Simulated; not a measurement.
Run report: NbAs$_{2}$, single-point calculation

- system: NbAs$_{2}$ (C2/m, 6 atoms in the cell)
- method: DFT PBE, scalar-relativistic, plane waves, PAW, no spin polarisation

The structure derives from an entry of the Crystallography Open Database. It belongs to a series of runs on one base structure; here: structure reported for this formula (C2/m, No. 12). Figures and captions count atoms from 1; the log counts them from 0 in places.

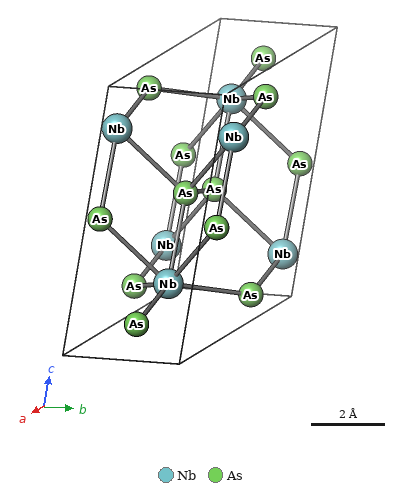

Fig. 1: The input geometry (ball-and-stick view of the cell 2 times as large as that of the calculation, set on its symmetry axes, seen slightly off an axis).

Key numbers:

```tsv
quantity	value
outcome	converged
space group (tolerance 0.01 Å)	C2/m (12)
electrons treated	86
free energy	−28532.3208 eV
Fermi energy	14.606 eV
gap on the k-point mesh	none (metallic)
pressure	2.70 GPa
largest force (length of the vector)	0.143 eV/Å
hardware	1 thread of Arm Neoverse V1, 24 GiB of memory available, shared host
wall time	17 s
peak memory	0.49 GiB
```

Input file:
```yaml
crystal:
  lattice:
    - [4.684, -1.698, 0.0]
    - [4.684, 1.698, 0.0]
    - [-3.83093, 0.0, 6.79326]
  atoms:
    - { symbol: Nb, position: [0.1574, 0.1574, 0.1965] }
    - { symbol: Nb, position: [0.8426, 0.8426, 0.8035] }
    - { symbol: As, position: [0.4059, 0.4059, 0.1084] }
    - { symbol: As, position: [0.5941, 0.5941, 0.8916] }
    - { symbol: As, position: [0.86, 0.86, 0.472] }
    - { symbol: As, position: [0.14, 0.14, 0.528] }
basis:
  ecutwfc: 420
kpoints:
  mp_grid: { grid: [6, 6, 4] }
hamiltonian:
  xc: pbe
scf:
  occupations: { method: gaussian, width: 0.1 }
  lower_state_search: "off"
output:
  forces: true
  stress: true
  eigenvalues: true
```

Run as:
```bash
dft run input.yaml --threads 1 --pin off --max-ram 2560MiB --backend cpu --events-out ev --progress --plain --runs-dir out
```

Log:
```
Engine: dft, aarch64-unknown-linux-gnu
Pseudopotentials: kind: paw
Pseudopotential: Nb, paw, valence charge 13, recommended cutoff 420 eV (normal), Nb.paw
Pseudopotential: As, paw, valence charge 15, recommended cutoff 420 eV (normal), As.paw
Functional definition: PBE
  parameter kappa = 0.804
  parameter beta = 0.06672455060314922
  exchange = pbe_x(kappa = kappa, mu = beta*pi^2/3)
  correlation = pbe_c(beta = beta)
Crystal: 6 atoms, lattice volume = 108.059 Å³
Basis set: ecut = 420 eV, 2131 PW (Γ), exchange–correlation on 72×72×108 points (8 copies of the dense FFT grid, shifted against one another)
Bands: 52, of which v1, the nominal top of the filled ones, is band 43 counted from 1 (42 counted from 0)
Symmetry: 4 space group operations
Space group: C2/m (ITA 12), of the structure as read, at distance tolerance 4.8e-5 Å
k-points: 47 of 144
Non-local potential: Nb, projectors of the file, l = 0: 3, l = 1: 2, l = 2: 2, l = 3: 1
Non-local potential: As, projectors of the file, l = 0: 2, l = 1: 2, l = 2: 3, l = 3: 1
PAW form: soft (Blöchl's): semilocal exchange-correlation on the pseudo side does not see the compensation charge
PAW one-centre angular grid: Nb, 590 points (default); XC on 64 Gauss nodes
PAW one-centre angular grid: As, 590 points (default); XC on 64 Gauss nodes
Initial density: superposition of atomic densities (neutral atoms: chi_scale 0, normalization atom), corrected by the library's trained network
Initial wavefunctions: pseudopotential atomic-orbital guess
Functional: x = pbe(κ = 0.804, μ = 0.2195149727645171), c = pbe(β = 0.06672455060314922)
SCF iter   1: F=—  HF=-28532.314921 eV  |F-HF|=—  |Δ(HF+E_count)|=         —  Δρ=4.80e-3  dr2=1.10e-2  ethr=1.77e-3  ⟨swp⟩=6.1  Hψ=8965  notcnv=0
preconditioner: auto → Kerker (q_TF=auto, 2.626 Å⁻¹)  [metal: Δε(μ)=0.065 eV  Ē_g=7.694 eV  σ=0.100 eV  W_gap=0.35  n_scr=30 (ndim 8)  ℏωp=19.6 eV  f_vac=0.000  D(μ)=0.83/eV (n_scr^D=2)]
SCF iter   2: F=—  HF=-28532.318503 eV  |F-HF|=—  |Δ(HF+E_count)|=   3.58e-3  Δρ=2.87e-3  dr2=4.42e-3  ethr=1.28e-5  ⟨swp⟩=1.0  Hψ=2832  notcnv=0
SCF iter   3: F=—  HF=-28532.320823 eV  |F-HF|=—  |Δ(HF+E_count)|=   2.32e-3  Δρ=3.30e-4  dr2=1.79e-4  ethr=5.14e-6  ⟨swp⟩=2.9  Hψ=4214  notcnv=0
SCF iter   4: F=—  HF=-28532.320670 eV  |F-HF|=—  |Δ(HF+E_count)|=   1.54e-4  Δρ=2.21e-4  dr2=7.15e-5  ethr=2.08e-7  ⟨swp⟩=2.0  Hψ=4215  notcnv=0
SCF iter   5: F=—  HF=-28532.320777 eV  |F-HF|=—  |Δ(HF+E_count)|=   1.08e-4  Δρ=5.40e-5  dr2=7.57e-6  ethr=8.32e-8  ⟨swp⟩=2.0  Hψ=4223  notcnv=0
SCF iter   6: F=—  HF=-28532.320775 eV  |F-HF|=—  |Δ(HF+E_count)|=   2.18e-6  Δρ=1.62e-5  dr2=6.37e-7  ethr=8.80e-9  ⟨swp⟩=2.0  Hψ=4225  notcnv=0
SCF iter   7: F=—  HF=-28532.320775 eV  |F-HF|=—  |Δ(HF+E_count)|=   3.73e-8  Δρ=6.44e-6  dr2=1.44e-7  ethr=1.16e-10  ⟨swp⟩=8.0  Hψ=10203  notcnv=0
SCF iter   8: F=-28532.320775 eV  HF=-28532.320775 eV  |F-HF|=8.11e-9  |Δ(HF+E_count)|=   9.27e-8  Δρ=3.40e-6  dr2=1.78e-8  ethr=1.16e-10  ⟨swp⟩=4.0  Hψ=8521  notcnv=0
SCF 1 converged in 8 iterations: F = -28532.320775 eV  dr2 = 1.78e-8
  greatest PAW one-centre occupation: 0.999 electrons in one spin orbital (limit 2), on the As atom at site 5 (counted from 0), in its partial waves of l = 2
SCF converged after 8 iterations
Free energy (F): -28532.320775 eV
Harris-Foulkes:  -28532.320775 eV  (|F-HF|=8.11e-9)
Internal energy: -28532.316552 eV  (E = F + TS)
E sigma→0 (E₀):  -28532.318664 eV
Entropy (-TS):   -0.004223 eV (-0.704 meV/atom)
Fermi energy:    14.605759 eV
--- Per-component energies (eV) ---
  E_band       = -898.495426
  E_kinetic    = 1205.726655
  E_local      = -7357.142166  (includes V_loc(G=0)·N_el)
  E_nonlocal   = -2442.297937
  E_hartree    = 3865.983469
  E_xc         = -671.256018
  E_vxc        = -747.736115  (∫ρ·V_xc dr)
  E_paw        = -13488.998601  (= ΣΔE_a)
  E_vpaw       = 710.989878  (= ΣTr[D̂ρ^β])
  E_aug_tail   = 0.000047  (compensation charges beyond the density's cutoff)
  E_ewald      = -9644.332003
  E_smearing   = -0.004223  (= −TS)
  E_closure    = -0.000000  (closes the sum)
  Σ components = -28532.320775   (vs F -28532.320775, Δ=0.00e0)
--- Forces (eV/Å), atoms counted from 1 ---
  atom   1  Nb     0.02352507     0.00000000    -0.06280473
  atom   2  Nb    -0.02352507     0.00000000     0.06280473
  atom   3  As    -0.02870368     0.00000000    -0.01186051
  atom   4  As     0.02870368     0.00000000     0.01186051
  atom   5  As    -0.13981193     0.00000000    -0.03168315
  atom   6  As     0.13981193     0.00000000     0.03168315
  max |Σ_I F_I| component: 2.78e-17 eV/Å
--- Stress (GPa, compression-positive) ---
        3.313357      -0.000000      -0.071507
       -0.000000       1.963564      -0.000000
       -0.071508      -0.000000       2.811288
  P = ⅓ Tr σ = 2.6961 GPa (26.961 kbar)
--- Band table (eV; the first three rows and the last of 47) ---
  k-point 0: bands = ["-40.3120", "-40.2838", "-20.9984", "-20.9381", "-20.9324", "-20.9158", "-20.8875", "-20.8553", "-20.8418", "-20.8416", "-20.8349", "-20.8107", "-20.7050", "-20.6937", "-20.6902", "-20.6883", "-20.6719", "-20.6634", "-20.6616", "-20.6606", "-20.6545", "-20.6402", "-16.5611", "-16.4454", "-16.4172", "-16.3320", "-16.3034", "-16.2402", "0.8578", "2.7830", "4.4886", "6.1106", "8.7004", "9.5849", "10.0415", "11.9975", "12.7125", "12.7262", "12.8803", "12.8919", "13.5401", "13.7812", "14.4521", "15.4318", "15.8442", "16.5734", "17.4595", "17.6118", "18.2063", "18.2730", "19.2673", "19.7477"]
  k-point 1: bands = ["-40.3118", "-40.2840", "-20.9984", "-20.9381", "-20.9324", "-20.9159", "-20.8876", "-20.8553", "-20.8418", "-20.8416", "-20.8349", "-20.8107", "-20.7050", "-20.6937", "-20.6902", "-20.6882", "-20.6719", "-20.6634", "-20.6617", "-20.6605", "-20.6545", "-20.6403", "-16.5520", "-16.4503", "-16.4157", "-16.3333", "-16.3021", "-16.2464", "1.0174", "2.4083", "4.6669", "6.1191", "8.8747", "9.8562", "10.0296", "11.9572", "12.1291", "12.5789", "12.9330", "13.0524", "13.7695", "13.8067", "13.9978", "15.5083", "16.1560", "16.2845", "17.3611", "17.3926", "18.1659", "18.3499", "19.3284", "19.5955"]
  k-point 2: bands = ["-40.3117", "-40.2842", "-20.9984", "-20.9381", "-20.9324", "-20.9160", "-20.8876", "-20.8553", "-20.8419", "-20.8416", "-20.8349", "-20.8107", "-20.7049", "-20.6937", "-20.6902", "-20.6882", "-20.6719", "-20.6634", "-20.6617", "-20.6605", "-20.6545", "-20.6403", "-16.5417", "-16.4562", "-16.4142", "-16.3345", "-16.3008", "-16.2527", "1.2805", "1.9761", "4.7946", "6.1235", "9.2177", "9.7344", "10.4355", "11.2267", "12.5847", "12.5887", "12.6548", "12.9117", "13.3414", "14.0376", "14.4311", "14.7058", "16.7116", "16.8027", "16.8140", "17.3054", "17.8259", "18.3386", "19.3659", "19.4079"]
  k-point 46: bands = ["-40.3116", "-40.2839", "-21.0064", "-20.9727", "-20.9059", "-20.8969", "-20.8770", "-20.8696", "-20.8460", "-20.8380", "-20.8244", "-20.8189", "-20.7019", "-20.6953", "-20.6910", "-20.6881", "-20.6716", "-20.6645", "-20.6631", "-20.6625", "-20.6504", "-20.6399", "-16.5590", "-16.4693", "-16.4116", "-16.3356", "-16.3038", "-16.2416", "2.4641", "2.5492", "3.7117", "3.9824", "9.0291", "9.1733", "12.2133", "12.7749", "12.8174", "12.8222", "12.9207", "13.7075", "13.8587", "13.9507", "14.7288", "15.1759", "15.8402", "15.9821", "16.6228", "17.6157", "17.6374", "17.7609", "18.3844", "18.9884"]
```

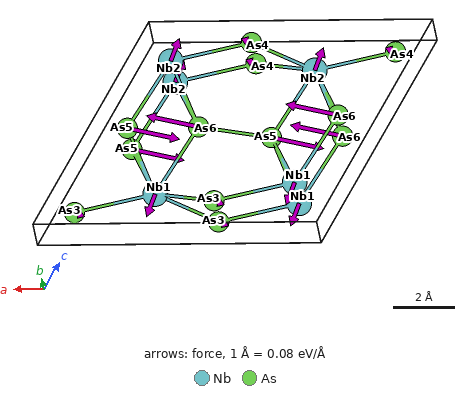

Fig. 2: Forces on the atoms as pink arrows (ball-and-stick view of the cell 2 times as large as that of the calculation, set on its symmetry axes, seen at an oblique angle; atoms are numbered from 1 in the order of the input). The largest act on As5, As6 (0.14 eV/Å); Nb1, Nb2 (0.07 eV/Å). The geometry is not a stationary point of this energy.

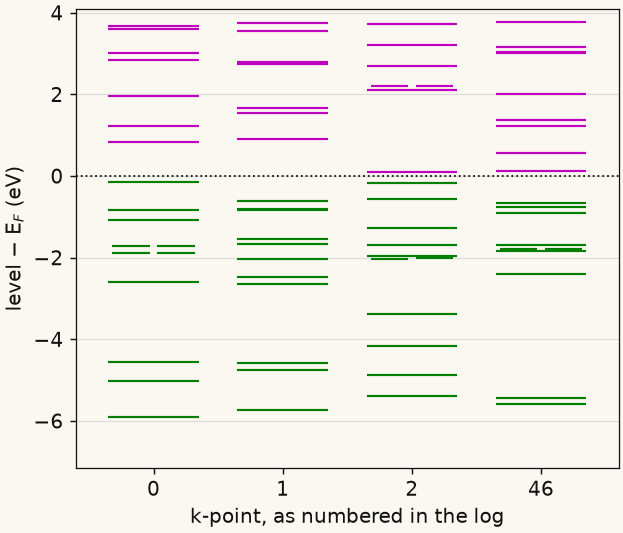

Fig. 3: Kohn–Sham levels near the Fermi level (dotted) at the few k-points that the log prints; levels within 0.02 eV of each other stand side by side. The system is metallic on the full mesh.
